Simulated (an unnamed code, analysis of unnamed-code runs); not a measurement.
# Ge3N4 (P6_3/m), nudged elastic band: Li_i hop between interstitial places (q = 0), part 6 of 7

Aim: the barrier of one jump in Ge3N4 (P6_3/m) at charge 0: Li_i hop between interstitial places. The model is a cell of 56 host atoms with 1 Li put in; Li is the atom that moves.

unnamed code; plane-wave PAW DFT, PBEsol; nudged elastic band between two relaxed defect structures; PAW set soft_1.

So far. Step 4 (Nudged elastic band, charge 0): The band met its tolerance of 0.04 eV/Å after 5 iterations, with image 3 on top (the start counts as 0). Li57, which moves farthest between the ends, has 6 N at 2.42 to 2.61 Å nearest at the start and 3 N at 2.29 to 2.35 Å at the top.

**9. Single point at the top of the path, HSE06**

The same for the top of the band.

This step: plane-wave PAW DFT, HSE06; single point of a defect supercell on a structure of the PBEsol path; PAW set soft_1.

Input file q0_M1.top.hse06/input.yaml:

```yaml
crystal:
  lattice:
    - [8.05725114, -3.0e-08, 0.0]
    - [-4.02862554, 6.97778418, 0.0]
    - [0.0, 0.0, 12.33860571]
  atoms:
    - { symbol: Ge, position: [0.83171162, 0.24070359, 0.18645025] }
    - { symbol: Ge, position: [0.59269674, 0.83167834, 0.06210622] }
    - { symbol: Ge, position: [0.23809176, 0.40516289, 0.06183517] }
    - { symbol: Ge, position: [0.76234164, 0.59494292, 0.18648975] }
    - { symbol: Ge, position: [0.40863187, 0.16825149, 0.18677605] }
    - { symbol: Ge, position: [0.16883816, 0.76045461, 0.0622859] }
    - { symbol: "N", position: [0.66737023, 0.33553176, 0.18831015] }
    - { symbol: "N", position: [0.33326696, 0.66495935, 0.0639928] }
    - { symbol: "N", position: [0.66773328, 0.9762113, 0.18717179] }
    - { symbol: "N", position: [0.69744125, 0.67370709, 0.06224375] }
    - { symbol: "N", position: [0.97582255, 0.30647256, 0.06220289] }
    - { symbol: "N", position: [0.02475555, 0.69402395, 0.18723642] }
    - { symbol: "N", position: [0.33331514, 0.0242907, 0.06237184] }
    - { symbol: "N", position: [0.30210729, 0.32503429, 0.1866649] }
    - { symbol: Ge, position: [0.83297138, 0.24456631, 0.43752207] }
    - { symbol: Ge, position: [0.59160901, 0.83184185, 0.31141043] }
    - { symbol: Ge, position: [0.23762689, 0.40358677, 0.31125912] }
    - { symbol: Ge, position: [0.75614242, 0.59234776, 0.43814513] }
    - { symbol: Ge, position: [0.40938684, 0.16612486, 0.43780008] }
    - { symbol: Ge, position: [0.16752288, 0.75888685, 0.31190727] }
    - { symbol: "N", position: [0.66605461, 0.33542473, 0.43757561] }
    - { symbol: "N", position: [0.33267186, 0.66377438, 0.31665898] }
    - { symbol: "N", position: [0.69425471, 0.97574705, 0.4376279] }
    - { symbol: "N", position: [0.69943765, 0.67619657, 0.31180054] }
    - { symbol: "N", position: [0.9753847, 0.30918029, 0.31192383] }
    - { symbol: "N", position: [0.02410761, 0.72189551, 0.43789481] }
    - { symbol: "N", position: [0.33546698, 0.02320224, 0.31223683] }
    - { symbol: "N", position: [0.2665462, 0.29019666, 0.43717698] }
    - { symbol: Ge, position: [0.83176524, 0.24073388, 0.68850485] }
    - { symbol: Ge, position: [0.59162831, 0.8317657, 0.56384903] }
    - { symbol: Ge, position: [0.23793304, 0.40356454, 0.56319124] }
    - { symbol: Ge, position: [0.76222566, 0.59477357, 0.68943681] }
    - { symbol: Ge, position: [0.40847107, 0.168246, 0.6885954] }
    - { symbol: Ge, position: [0.1675295, 0.759037, 0.56383155] }
    - { symbol: "N", position: [0.66720082, 0.33535195, 0.68696866] }
    - { symbol: "N", position: [0.33255096, 0.66370587, 0.55866061] }
    - { symbol: "N", position: [0.66788645, 0.97620081, 0.68798505] }
    - { symbol: "N", position: [0.69951696, 0.67631606, 0.56429023] }
    - { symbol: "N", position: [0.97569328, 0.31020101, 0.56295619] }
    - { symbol: "N", position: [0.02460503, 0.69409614, 0.68849766] }
    - { symbol: "N", position: [0.33612145, 0.02309883, 0.56328386] }
    - { symbol: "N", position: [0.30196226, 0.32505771, 0.68796627] }
    - { symbol: Ge, position: [0.83197555, 0.23988747, 0.93753925] }
    - { symbol: Ge, position: [0.59255449, 0.83163876, 0.81311155] }
    - { symbol: Ge, position: [0.23788423, 0.404994, 0.81286827] }
    - { symbol: Ge, position: [0.76270948, 0.594859, 0.93790269] }
    - { symbol: Ge, position: [0.40806246, 0.16878615, 0.93768447] }
    - { symbol: Ge, position: [0.16875605, 0.76042167, 0.81324273] }
    - { symbol: "N", position: [0.66758638, 0.33524269, 0.9376733] }
    - { symbol: "N", position: [0.33306577, 0.66483593, 0.81133651] }
    - { symbol: "N", position: [0.66705937, 0.97589921, 0.93759981] }
    - { symbol: "N", position: [0.69708681, 0.6734381, 0.8136144] }
    - { symbol: "N", position: [0.9756655, 0.30652076, 0.81276494] }
    - { symbol: "N", position: [0.02496836, 0.69324735, 0.9378204] }
    - { symbol: "N", position: [0.33327652, 0.02430447, 0.81306855] }
    - { symbol: "N", position: [0.30373952, 0.32733179, 0.937372] }
    - { symbol: Li, position: [0.99513163, 0.99563714, 0.43517122] }
basis:
  ecutwfc: 420
  xc_grid: 2
hamiltonian:
  xc: hse06
  pseudopotentials: { kind: paw, paw: { folder: soft_1 } }
kpoints:
  mp_grid: { grid: [1, 1, 1], shift: [0.25, 0.25, 0.25] }
magnetization:
  spin_polarized: true
  initial_magnetization: 1
  spin_locking: { lock_magnetization: hard }
scf:
  occupations: { method: fixed }
  max_iter: 120
output:
  forces: true
  eigenvalues: true
checkpoint:
  write: "../q0_M1.top.hse06.run"
  compress: false
  write_wavefunctions: false
  write_every: 100000
```

Command:

```bash
$ dft run input.yaml --threads 4 --pin off --max-ram 8478MiB --backend cpu --events-out ev --progress --plain --runs-dir out
```

Numbers of over 12 decimals in the logs are rounded to 6 here.

The program printed:

```text
[... repeated set-up lines and file paths are left out, and long positions are rounded to six places ...]
Warning: kpoints.mp_grid.shift: disabling space-group detection — at a shift other than 0 and half a step a hybrid functional's run that is held to the crystal's symmetry can end above its lowest state, and by default nothing tells of it, so the full k-mesh [...]
exact exchange: scf.exx.singularity resolves to wigner_seitz, which cuts the screened interaction at the faces of the exchange supercell's Wigner-Seitz cell, so that each pair interacts once, at the shortest of its separations (the periodic images that this [...]
Engine: dft, x86_64-unknown-linux-gnu
Pseudopotentials: kind: paw
Pseudopotential: Ge, paw, valence charge 14, recommended cutoff 420 eV (normal), soft_1/Ge.paw
Pseudopotential: N, paw, valence charge 5, recommended cutoff 420 eV (normal), soft_1/N.paw
Pseudopotential: Li, paw, valence charge 3, recommended cutoff 420 eV (normal), soft_1/Li.paw
Functional definition: HSE06
  parameter a = 0.25
  parameter omega = 0.11/bohr
[...]
iter 1 solved again at ethr=2.05e-2 eV; its pass at ethr=1.00e-1 eV (dr2=1.02e2 eV) is discarded
SCF iter   1: F=—  HF=-115600.363486 eV  |F-HF|=—  |Δ(HF+E_count)|=         —  Δρ=6.25e-2 (↑6.14e-2 ↓6.25e-2)  dr2=1.02e2  dr2_m=2.85e-2  M=1.000 μB ∫|m|=1.054 μB  β_m=0.30  ethr=2.05e-2  ⟨swp⟩=5.0  Hψ=3282  notcnv=0
preconditioner: auto → none  [insulator: Δε(μ)=0.558 eV  Ē_g=21.594 eV  n_scr=196 (ndim 8)  ℏωp=31.4 eV  f_vac=0.039]
iter 2 solved again at ethr=1.97e-3 eV; its pass at ethr=2.04e-2 eV (dr2=9.84e0 eV) is discarded
SCF iter   2: F=—  HF=-115573.136097 eV  |F-HF|=—  |Δ(HF+E_count)|=    2.72e1  Δρ=2.60e-2 (↑2.43e-2 ↓2.60e-2)  dr2=9.74e0  dr2_m=1.35e-2  M=1.000 μB ∫|m|=1.051 μB  β_m=0.35  ethr=1.97e-3  ⟨swp⟩=3.0  Hψ=2855  notcnv=0
SCF iter   3: F=—  HF=-115571.845209 eV  |F-HF|=—  |Δ(HF+E_count)|=    1.29e0  Δρ=1.42e-2 (↑1.32e-2 ↓1.42e-2)  dr2=2.18e0  dr2_m=6.11e-3  M=1.000 μB ∫|m|=1.058 μB  β_m=0.54  ethr=1.95e-3  ⟨swp⟩=3.0  Hψ=1373  notcnv=0
SCF iter   4: F=—  HF=-115572.815803 eV  |F-HF|=—  |Δ(HF+E_count)|=   9.71e-1  Δρ=7.39e-3 (↑7.39e-3 ↓5.69e-3)  dr2=5.97e0  dr2_m=1.45e-2  M=1.000 μB ∫|m|=1.085 μB  β_m=0.39  ethr=4.37e-4  ⟨swp⟩=5.0  Hψ=1618  notcnv=0  recentre
Error: SIGTERM received: cancelled by the caller after 4 completed SCF iterations
```

Elapsed: 30 s, on 4 threads of Intel Xeon Platinum 8259CL at 2.50GHz (Skylake/Cascade Lake), shared host; peak memory 2.3 GiB.

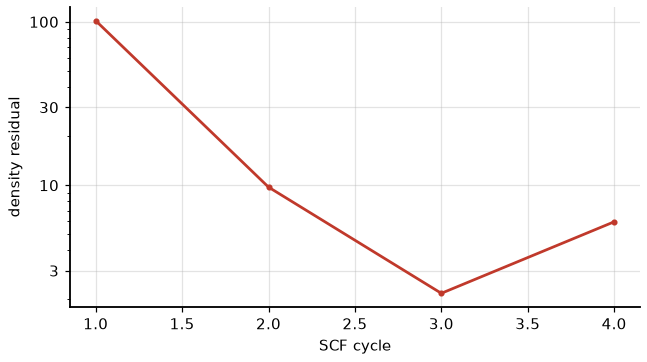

Residual by cycle in this run.

The run was cut off at its time limit.

After 4 cycles the residual stands at 6.0.

The program's message: “Error: SIGTERM received: cancelled by the caller after 4 completed SCF iterations”

**10. Single point at the end point, HSE06**

The same for the end of the band.

This step: plane-wave PAW DFT, HSE06; single point of a defect supercell on a structure of the PBEsol path; PAW set soft_1.

Input file q0_M1.end.hse06/input.yaml:

```yaml
crystal:
  lattice:
    - [8.05725114, -3.0e-08, 0.0]
    - [-4.02862554, 6.97778418, 0.0]
    - [0.0, 0.0, 12.33860571]
  atoms:
    - { symbol: Ge, position: [0.83178857, 0.24046045, 0.18650141] }
    - { symbol: Ge, position: [0.59232058, 0.83168248, 0.06169831] }
    - { symbol: Ge, position: [0.23820473, 0.40527702, 0.06124723] }
    - { symbol: Ge, position: [0.76333168, 0.59620127, 0.18676276] }
    - { symbol: Ge, position: [0.40870314, 0.16857754, 0.18678605] }
    - { symbol: Ge, position: [0.16899367, 0.76008431, 0.06182728] }
    - { symbol: "N", position: [0.66773188, 0.33624344, 0.19009534] }
    - { symbol: "N", position: [0.33330594, 0.66483674, 0.06311284] }
    - { symbol: "N", position: [0.66314355, 0.97660204, 0.18670511] }
    - { symbol: "N", position: [0.69900537, 0.67532807, 0.06244648] }
    - { symbol: "N", position: [0.97568893, 0.30502618, 0.062197] }
    - { symbol: "N", position: [0.0248639, 0.68908137, 0.18685403] }
    - { symbol: "N", position: [0.33208359, 0.02431491, 0.06249426] }
    - { symbol: "N", position: [0.30578915, 0.32839684, 0.18608539] }
    - { symbol: Ge, position: [0.83249015, 0.2434461, 0.43841055] }
    - { symbol: Ge, position: [0.59064831, 0.83248197, 0.31120162] }
    - { symbol: Ge, position: [0.23995652, 0.40435984, 0.31125705] }
    - { symbol: Ge, position: [0.75799027, 0.59380939, 0.43895232] }
    - { symbol: Ge, position: [0.40894228, 0.16658371, 0.4388164] }
    - { symbol: Ge, position: [0.16729768, 0.75724069, 0.311773] }
    - { symbol: "N", position: [0.66624718, 0.3358489, 0.43521604] }
    - { symbol: "N", position: [0.33291728, 0.66329582, 0.31598013] }
    - { symbol: "N", position: [0.68703512, 0.9756147, 0.43752024] }
    - { symbol: "N", position: [0.71864636, 0.69485706, 0.31235199] }
    - { symbol: "N", position: [0.9749366, 0.29389343, 0.31236337] }
    - { symbol: "N", position: [0.02465583, 0.71509275, 0.43785887] }
    - { symbol: "N", position: [0.32285847, 0.02375893, 0.31261191] }
    - { symbol: "N", position: [0.27264073, 0.29642922, 0.43772899] }
    - { symbol: Ge, position: [0.83114687, 0.24005523, 0.68855468] }
    - { symbol: Ge, position: [0.5914994, 0.83112979, 0.56354942] }
    - { symbol: Ge, position: [0.23646558, 0.4032426, 0.56336545] }
    - { symbol: Ge, position: [0.76168642, 0.59430112, 0.68927251] }
    - { symbol: Ge, position: [0.40795832, 0.16811798, 0.68861915] }
    - { symbol: Ge, position: [0.16787006, 0.75953155, 0.5637071] }
    - { symbol: "N", position: [0.66676749, 0.33494935, 0.68755829] }
    - { symbol: "N", position: [0.33218072, 0.66355469, 0.55925472] }
    - { symbol: "N", position: [0.66924421, 0.97554232, 0.68772457] }
    - { symbol: "N", position: [0.69199195, 0.66919548, 0.56443814] }
    - { symbol: "N", position: [0.9752478, 0.31359539, 0.56339914] }
    - { symbol: "N", position: [0.02437865, 0.6960834, 0.6881204] }
    - { symbol: "N", position: [0.33930955, 0.02297993, 0.56362072] }
    - { symbol: "N", position: [0.29962202, 0.32307124, 0.68774567] }
    - { symbol: Ge, position: [0.8317577, 0.23965408, 0.93749748] }
    - { symbol: Ge, position: [0.5923005, 0.83119236, 0.81273669] }
    - { symbol: Ge, position: [0.23742424, 0.40477501, 0.81243004] }
    - { symbol: Ge, position: [0.76262748, 0.59487812, 0.93790767] }
    - { symbol: Ge, position: [0.40788634, 0.16868292, 0.93759669] }
    - { symbol: Ge, position: [0.1683693, 0.76032525, 0.81284056] }
    - { symbol: "N", position: [0.66744723, 0.33516872, 0.93885344] }
    - { symbol: "N", position: [0.33265837, 0.66463206, 0.81100351] }
    - { symbol: "N", position: [0.66689017, 0.97568606, 0.93721181] }
    - { symbol: "N", position: [0.69582322, 0.67205234, 0.81358267] }
    - { symbol: "N", position: [0.97533046, 0.30723181, 0.812787] }
    - { symbol: "N", position: [0.02484908, 0.69323223, 0.93754258] }
    - { symbol: "N", position: [0.33377901, 0.02412273, 0.81310162] }
    - { symbol: "N", position: [0.3036028, 0.32720778, 0.93683422] }
    - { symbol: Li, position: [0.99544502, 0.99645909, 0.38685085] }
basis:
  ecutwfc: 420
  xc_grid: 2
hamiltonian:
  xc: hse06
  pseudopotentials: { kind: paw, paw: { folder: soft_1 } }
kpoints:
  mp_grid: { grid: [1, 1, 1], shift: [0.25, 0.25, 0.25] }
magnetization:
  spin_polarized: true
  initial_magnetization: 1
  spin_locking: { lock_magnetization: hard }
scf:
  occupations: { method: fixed }
  max_iter: 120
output:
  forces: true
  eigenvalues: true
checkpoint:
  write: "../q0_M1.end.hse06.run"
  compress: false
  write_wavefunctions: false
  write_every: 100000
```

The program printed:

```text
[... repeated set-up lines and file paths are left out, and long positions are rounded to six places ...]
Warning: kpoints.mp_grid.shift: disabling space-group detection — at a shift other than 0 and half a step a hybrid functional's run that is held to the crystal's symmetry can end above its lowest state, and by default nothing tells of it, so the full k-mesh [...]
exact exchange: scf.exx.singularity resolves to wigner_seitz, which cuts the screened interaction at the faces of the exchange supercell's Wigner-Seitz cell, so that each pair interacts once, at the shortest of its separations (the periodic images that this [...]
Engine: dft, x86_64-unknown-linux-gnu
Pseudopotentials: kind: paw
Pseudopotential: Ge, paw, valence charge 14, recommended cutoff 420 eV (normal), soft_1/Ge.paw
Pseudopotential: N, paw, valence charge 5, recommended cutoff 420 eV (normal), soft_1/N.paw
Pseudopotential: Li, paw, valence charge 3, recommended cutoff 420 eV (normal), soft_1/Li.paw
Functional definition: HSE06
  parameter a = 0.25
  parameter omega = 0.11/bohr
[...]
preconditioner: auto → none  [insulator: Δε(μ)=0.562 eV  Ē_g=21.599 eV  n_scr=196 (ndim 8)  ℏωp=31.4 eV  f_vac=0.039]
iter 2 solved again at ethr=1.97e-3 eV; its pass at ethr=2.04e-2 eV (dr2=9.82e0 eV) is discarded
SCF iter   2: F=—  HF=-115573.131657 eV  |F-HF|=—  |Δ(HF+E_count)|=    2.72e1  Δρ=2.60e-2 (↑2.43e-2 ↓2.60e-2)  dr2=9.72e0  dr2_m=1.34e-2  M=1.000 μB ∫|m|=1.051 μB  β_m=0.35  ethr=1.97e-3  ⟨swp⟩=3.0  Hψ=2856  notcnv=0
SCF iter   3: F=—  HF=-115571.848960 eV  |F-HF|=—  |Δ(HF+E_count)|=    1.28e0  Δρ=1.42e-2 (↑1.32e-2 ↓1.42e-2)  dr2=2.19e0  dr2_m=6.20e-3  M=1.000 μB ∫|m|=1.058 μB  β_m=0.54  ethr=1.95e-3  ⟨swp⟩=4.0  Hψ=1386  notcnv=0
SCF iter   4: F=—  HF=-115572.845578 eV  |F-HF|=—  |Δ(HF+E_count)|=   9.97e-1  Δρ=7.52e-3 (↑7.52e-3 ↓5.80e-3)  dr2=6.16e0  dr2_m=1.51e-2  M=1.000 μB ∫|m|=1.086 μB  β_m=0.39  ethr=4.38e-4  ⟨swp⟩=5.0  Hψ=1619  notcnv=0  recentre
SCF iter   5: F=—  HF=-115571.865088 eV  |F-HF|=—  |Δ(HF+E_count)|=   9.80e-1  Δρ=1.16e-3 (↑1.16e-3 ↓9.50e-4)  dr2=7.79e-2  dr2_m=5.72e-4  M=1.000 μB ∫|m|=1.079 μB  β_m=0.39  ethr=4.38e-4  ⟨swp⟩=4.0  Hψ=1503  notcnv=0
Error: SIGTERM received: cancelled by the caller after 5 completed SCF iterations
```

Elapsed: 34 s, on 4 threads; peak memory 2.4 GiB.

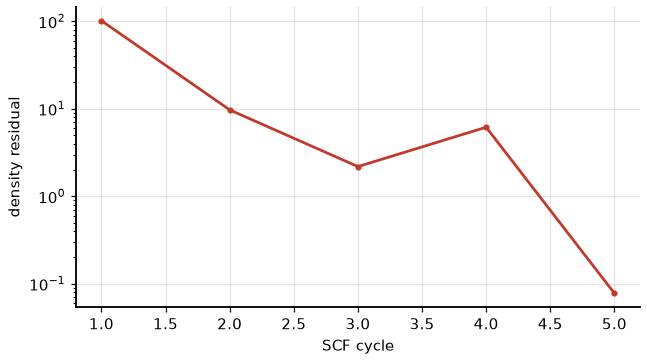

Residual by cycle in this run.

The run was cut off at its time limit.

After 5 cycles the residual stands at 0.078.

The program's message: “Error: SIGTERM received: cancelled by the caller after 5 completed SCF iterations”

[end of part 6 of 7]

[Logs are printed without paths, hosts, clocks, repeated set-up lines and the standing remarks that a program may print on its own settings, such as how far it seeks lower states.]

[Hosts, paths, dates, database ids (printed as entryN), source tags and the programs' standing remarks are cut or masked in the printed files.]
